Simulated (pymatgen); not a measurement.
# Which form of MnS?

MnS is shown here in two structures: cubic F4̄3m with a = 5.600 Å, and cubic Fm3̄m with a = 5.209 Å. Both are simulations from the crystal structure: X-rays of 1.39222 Å, from 0° to 120°, kinematic theory, B factors of 0.9 to 1.1 Å². Lines under 1 % of the strongest are left out.

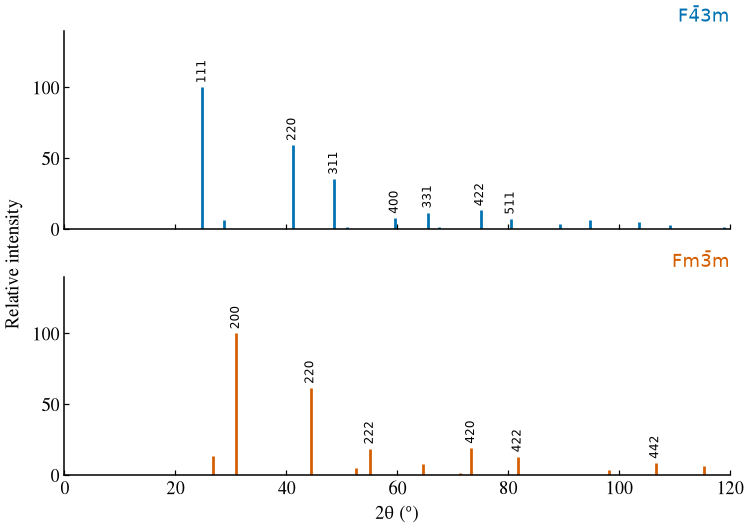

A line at 24.87° (100 %) points to F4̄3m: Fm3̄m has none within 0.6° of it. A line at 31.00° (100 %) points to Fm3̄m: F4̄3m has none within 0.6° of it. The F4̄3m form takes 22.0 Å³ an atom, the Fm3̄m form 17.7 Å³. The simulation doesn't tell which of the two is stable.

Run times and hardware (pymatgen, X-ray powder pattern, MnS): 2 runs, 1.6 to 1.9 s each, on 1 thread of Arm Neoverse V1, shared host.
